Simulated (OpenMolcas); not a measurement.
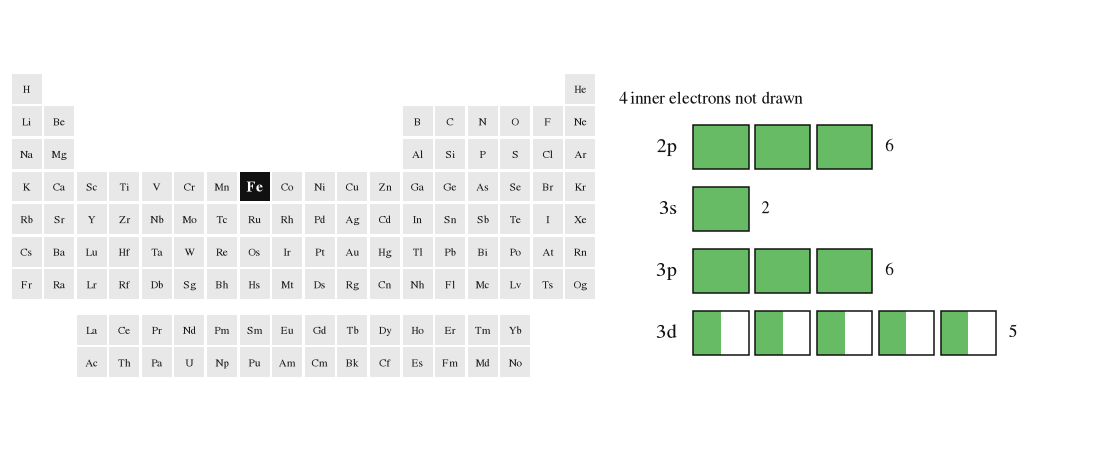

Fig. 1: Left, the place of iron in the periodic table; right, the outer shells of the leading configuration of the lowest level: a box for each of the 2l + 1 orbitals, shaded by the share of the shell that is filled, with the electron count at the right.

# Multiconfigurational calculation, with input and output: Fe³⁺

System: Fe³⁺, among 4 point charges of −1.5 e at 1.82 Å, tetrahedron (Td), whose field is part of the energies.
Method: state-averaged SS-CASPT2, IPEA shift 0.25, imaginary shift 0.1 hartree, closed shells 3s 3p correlated, active space 5 electrons in the shell 3d, basis ANO-RCC-VDZP, DKH2 scalar Hamiltonian, spin-orbit coupling by RASSI with atomic mean-field integrals (OpenMolcas).

**Input**
```
&GATEWAY
Coord
1

Fe 0.0 0.0 0.0
Basis=ANO-RCC-VDZP
Group=NoSym
NoMove
AngMom=0.0 0.0 0.0
AMFI
XField
4 Angstrom 0
1.050777 1.050777 1.050777 -1.500000
1.050777 -1.050777 -1.050777 -1.500000
-1.050777 1.050777 -1.050777 -1.500000
-1.050777 -1.050777 1.050777 -1.500000
&SEWARD
&RASSCF
FileOrb=start.orb
Symmetry=1
Spin=6
nActEl=5 0 0
Inactive=9
Ras2=5
CIRoot=1 1 1
SDav=1
CIMx=300
Iter=120 100
PrWF=0.3
OrbListing=Nothing
MaxOrb=0
>>> COPY $Project.JobIph JOB001
&RASSCF
FileOrb=start.orb
Symmetry=1
Spin=4
nActEl=5 0 0
Inactive=9
Ras2=5
CIRoot=24 24 1
SDav=24
CIMx=300
Iter=120 100
PrWF=0.3
OrbListing=Nothing
MaxOrb=0
>>> COPY $Project.JobIph JOB002
&RASSCF
FileOrb=start.orb
Symmetry=1
Spin=2
nActEl=5 0 0
Inactive=9
Ras2=5
CIRoot=75 75 1
SDav=75
CIMx=300
Iter=120 100
PrWF=0.3
OrbListing=Nothing
MaxOrb=0
>>> COPY $Project.JobIph JOB003
&RASSI
NrOfJobIphs=3 1 24 75
1
1 2 3 4 5 6 7 8 9 10 11 12 13 14 15 16 17 18 19 20 21 22 23 24
1 2 3 4 5 6 7 8 9 10 11 12 13 14 15 16 17 18 19 20 21 22 23 24 25 26 27
28 29 30 31 32 33 34 35 36 37 38 39 40 41 42 43 44 45 46 47 48 49 50 51
52 53 54 55 56 57 58 59 60 61 62 63 64 65 66 67 68 69 70 71 72 73 74 75
IphNames
JOB001
JOB002
JOB003
EJob
SpinOrbit
DIPRint=1.0
SOCoupling=1000.0
Subsets=2
Property=9
'ANGMOM' 1 'ANGMOM' 2 'ANGMOM' 3 'MLTPL  1' 1 'MLTPL  1' 2 'MLTPL  1' 3
'AMFI' 1 'AMFI' 2 'AMFI' 3
SOProperty=3
'ANGMOM' 1 'ANGMOM' 2 'ANGMOM' 3
>>> COPY JOB001 $Project.JobIph
&CASPT2
Multistate=1 1
Frozen=5
IPEA=0.25
Imaginary=0.1
MaxIter=60
WThr=0.0 0.3 0.05
PrWF=0.5
NoMix
>>> COPY JOB002 $Project.JobIph
&CASPT2
Multistate=24 1 2 3 4 5 6 7 8 9 10 11 12 13 14 15 16 17 18 19 20 21 22
23 24
NoMult
Frozen=5
IPEA=0.25
Imaginary=0.1
MaxIter=60
WThr=0.0 0.3 0.05
PrWF=0.5
NoMix
>>> COPY JOB003 $Project.JobIph
&CASPT2
Multistate=75 1 2 3 4 5 6 7 8 9 10 11 12 13 14 15 16 17 18 19 20 21 22
23 24 25 26 27 28 29 30 31 32 33 34 35 36 37 38 39 40 41 42 43 44 45 46
47 48 49 50 51 52 53 54 55 56 57 58 59 60 61 62 63 64 65 66 67 68 69 70
71 72 73 74 75
NoMult
Frozen=5
IPEA=0.25
Imaginary=0.1
MaxIter=60
WThr=0.0 0.3 0.05
PrWF=0.5
NoMix
```

The file start.orb holds starting orbitals from an earlier step. A driver script formed the levels outside the program, from RASSI's spin-orbit matrix and the CASPT2 energies (for multi-state variants, the effective Hamiltonian), averaged over the components of each term or state. The log and the time are those of the CASPT2 step.

Command:
```bash
OMP_NUM_THREADS=1 MOLCAS_MEM=1689 MOLCAS_PROJECT=a pymolcas a.inp > a.log  # once for each step of the input, in one work folder
```

**The program's output (extracts)**
```
--- CASPT2 ---
Orbital specifications:
      -----------------------

      Symmetry species                           1
                                                 a
      Frozen orbitals                            5
      Inactive orbitals                          4
      Active orbitals                            5
      Secondary orbitals                        20
      Deleted orbitals                           0
      Number of basis functions                 34
Type of calculation                        SS-CASPT2
      Fock operator                              state-specific
      IPEA shift                                 0.25
      Real shift                                 0.00
      Imaginary shift                            0.10
      The input orbitals will be transformed to quasi-canonical
Reference energy:       -1274.7158709728
      E2 (Non-variational):      -0.2639102313
      Shift correction:          -0.0000764825
      E2 (Variational):          -0.2639867138
      Total energy:           -1274.9798576866
      Residual norm:              0.0000000489
      Reference weight:           0.96097
      Contributions to the CASPT2 correlation energy
      Active & Virtual Only:         -0.0521793035
      One Inactive Excited:          -0.1358878237
      Two Inactive Excited:          -0.0758431041
::    CASPT2 Root  1     Total energy:  -1274.97985769
--- CASPT2 ---
Orbital specifications:
      -----------------------

      Symmetry species                           1
                                                 a
      Frozen orbitals                            5
      Inactive orbitals                          4
      Active orbitals                            5
      Secondary orbitals                        20
      Deleted orbitals                           0
      Number of basis functions                 34
Type of calculation                        SS-CASPT2
      Fock operator                              state-specific
      IPEA shift                                 0.25
      Real shift                                 0.00
      Imaginary shift                            0.10
      The input orbitals will be transformed to quasi-canonical
Reference energy:       -1274.5479185608
      E2 (Non-variational):      -0.2761941484
      Shift correction:          -0.0000918353
      E2 (Variational):          -0.2762859837
      Total energy:           -1274.8242045445
      Residual norm:              0.0000003531
      Reference weight:           0.95785
      Contributions to the CASPT2 correlation energy
      Active & Virtual Only:         -0.0563630012
      One Inactive Excited:          -0.1440500894
      Two Inactive Excited:          -0.0757810577
Reference energy:       -1274.5479185608
      E2 (Non-variational):      -0.2762122151
      Shift correction:          -0.0000916819
      E2 (Variational):          -0.2763038970
      Total energy:           -1274.8242224578
      Residual norm:              0.0000003519
      Reference weight:           0.95785
      Contributions to the CASPT2 correlation energy
      Active & Virtual Only:         -0.0563598127
      One Inactive Excited:          -0.1440703725
      Two Inactive Excited:          -0.0757820298
::    CASPT2 Root  1     Total energy:  -1274.82420454
::    CASPT2 Root  2     Total energy:  -1274.82422246
::    CASPT2 Root  3     Total energy:  -1274.82395946
::    CASPT2 Root  4     Total energy:  -1274.82187711
::    CASPT2 Root  5     Total energy:  -1274.82222408
::    CASPT2 Root  6     Total energy:  -1274.82219240
::    CASPT2 Root  7     Total energy:  -1274.82223908
::    CASPT2 Root  8     Total energy:  -1274.82225667
::    CASPT2 Root  9     Total energy:  -1274.82220812
::    CASPT2 Root 10     Total energy:  -1274.80429112
::    CASPT2 Root 11     Total energy:  -1274.80462141
::    CASPT2 Root 12     Total energy:  -1274.80462827
::    CASPT2 Root 13     Total energy:  -1274.79120364
::    CASPT2 Root 14     Total energy:  -1274.79121795
::    CASPT2 Root 15     Total energy:  -1274.79113663
::    CASPT2 Root 16     Total energy:  -1274.79126767
::    CASPT2 Root 17     Total energy:  -1274.79124227
::    CASPT2 Root 18     Total energy:  -1274.72461142
::    CASPT2 Root 19     Total energy:  -1274.72237348
::    CASPT2 Root 20     Total energy:  -1274.72173751
::    CASPT2 Root 21     Total energy:  -1274.72173835
::    CASPT2 Root 22     Total energy:  -1274.72194811
::    CASPT2 Root 23     Total energy:  -1274.72201630
::    CASPT2 Root 24     Total energy:  -1274.72239718
--- CASPT2 ---
Orbital specifications:
      -----------------------

      Symmetry species                           1
                                                 a
      Frozen orbitals                            5
      Inactive orbitals                          4
      Active orbitals                            5
      Secondary orbitals                        20
      Deleted orbitals                           0
      Number of basis functions                 34
Type of calculation                        SS-CASPT2
      Fock operator                              state-specific
      IPEA shift                                 0.25
      Real shift                                 0.00
      Imaginary shift                            0.10
      The input orbitals will be transformed to quasi-canonical
Reference energy:       -1274.4762796927
      E2 (Non-variational):      -0.2752262967
      Shift correction:          -0.0000927220
      E2 (Variational):          -0.2753190187
      Total energy:           -1274.7515987114
      Residual norm:              0.0000001380
      Reference weight:           0.95796
      Contributions to the CASPT2 correlation energy
      Active & Virtual Only:         -0.0537703109
      One Inactive Excited:          -0.1528663897
      Two Inactive Excited:          -0.0685895961
Reference energy:       -1274.4762796927
      E2 (Non-variational):      -0.2752306264
      Shift correction:          -0.0000931307
      E2 (Variational):          -0.2753237571
      Total energy:           -1274.7516034498
      Residual norm:              0.0000001306
      Reference weight:           0.95796
      Contributions to the CASPT2 correlation energy
      Active & Virtual Only:         -0.0537502188
      One Inactive Excited:          -0.1528757357
      Two Inactive Excited:          -0.0686046719
::    CASPT2 Root  1     Total energy:  -1274.75159871
::    CASPT2 Root  2     Total energy:  -1274.75160345
::    CASPT2 Root  3     Total energy:  -1274.75160258
::    CASPT2 Root  4     Total energy:  -1274.75103638
::    CASPT2 Root  5     Total energy:  -1274.75103768
::    CASPT2 Root  6     Total energy:  -1274.75094450
::    CASPT2 Root  7     Total energy:  -1274.75067525
::    CASPT2 Root  8     Total energy:  -1274.75178005
::    CASPT2 Root  9     Total energy:  -1274.75039102
::    CASPT2 Root 10     Total energy:  -1274.75039141
::    CASPT2 Root 11     Total energy:  -1274.74965500
::    CASPT2 Root 12     Total energy:  -1274.74946251
::    CASPT2 Root 13     Total energy:  -1274.74947462
::    CASPT2 Root 14     Total energy:  -1274.73877397
::    CASPT2 Root 15     Total energy:  -1274.73870250
::    CASPT2 Root 16     Total energy:  -1274.73869658
::    CASPT2 Root 17     Total energy:  -1274.73662439
::    CASPT2 Root 18     Total energy:  -1274.73665958
::    CASPT2 Root 19     Total energy:  -1274.72956446
::    CASPT2 Root 20     Total energy:  -1274.72956069
::    CASPT2 Root 21     Total energy:  -1274.72946181
::    CASPT2 Root 22     Total energy:  -1274.72880371
::    CASPT2 Root 23     Total energy:  -1274.72473338
::    CASPT2 Root 24     Total energy:  -1274.72474941
::    CASPT2 Root 25     Total energy:  -1274.72473533
::    CASPT2 Root 26     Total energy:  -1274.70565145
::    CASPT2 Root 27     Total energy:  -1274.70564140
::    CASPT2 Root 28     Total energy:  -1274.70561503
::    CASPT2 Root 29     Total energy:  -1274.70449921
::    CASPT2 Root 30     Total energy:  -1274.70452514
```

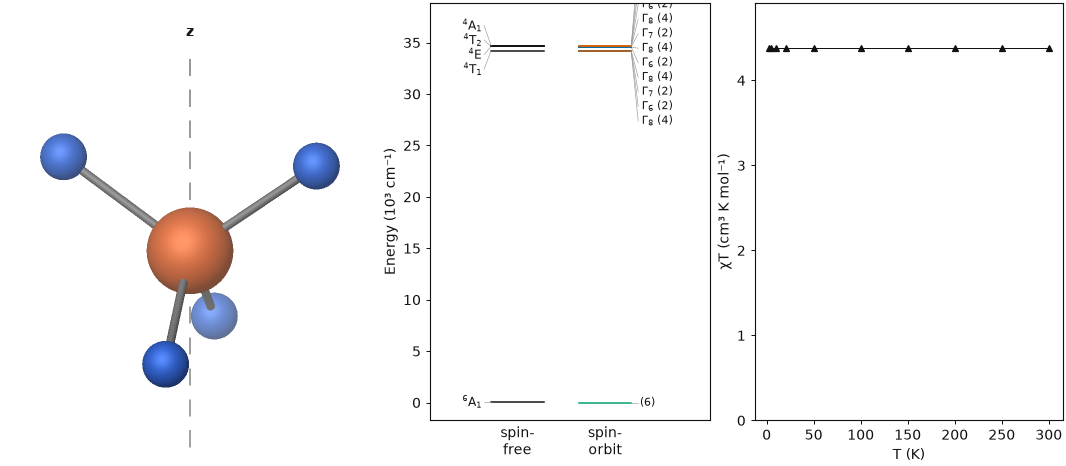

Fig. 2: Fe³⁺ (3d⁵) among 4 point charges of −1.5 e at 1.82 Å, arranged as: tetrahedron (Td), with its levels and susceptibility. Labels give the representation in O, Td, D4 or D3 as the site allows (double group for half-integer spin) where it could be assigned and, in brackets, the degeneracy; spin-free states, where drawn, share the zero of the spin-orbit levels. Powder susceptibility by Van Vleck's formula. The ground level is 6-fold degenerate, 100 % from states of spin multiplicity 6. The next level lies at 34,200 cm⁻¹ (Γ₈). The lowest spin-free state is ⁶A₁, from the free-ion S term. χT is 4.39 cm³ K mol⁻¹ at 2 K and 4.39 at 300 K, an effective moment of 5.92 μB.

**Key numbers**

- outcome: converged; degenerate states are split by up to 305 cm⁻¹
- energy of the lowest spin-free term: −1274.97986 hartree
- energy of the lowest spin-orbit level: −1274.98000 hartree
- CASPT2 correlation energy: −0.2640 hartree
- largest spread among components of a term: 304.9 cm⁻¹
- lowest reference weight: 0.949
- hardware: 1 thread of Intel Xeon (Granite Rapids), 128 GiB of memory available, shared host
- wall time: 5.8 s

**Remarks**

The components of ²T2, which symmetry makes degenerate, are split by 305 cm⁻¹ in CASPT2, and those of 6 more by over 50 cm⁻¹. This is an artefact; the levels of such states rest on averages and are uncertain by about as much. Caveats: point charges lack covalency, field too small at true ligand charges.
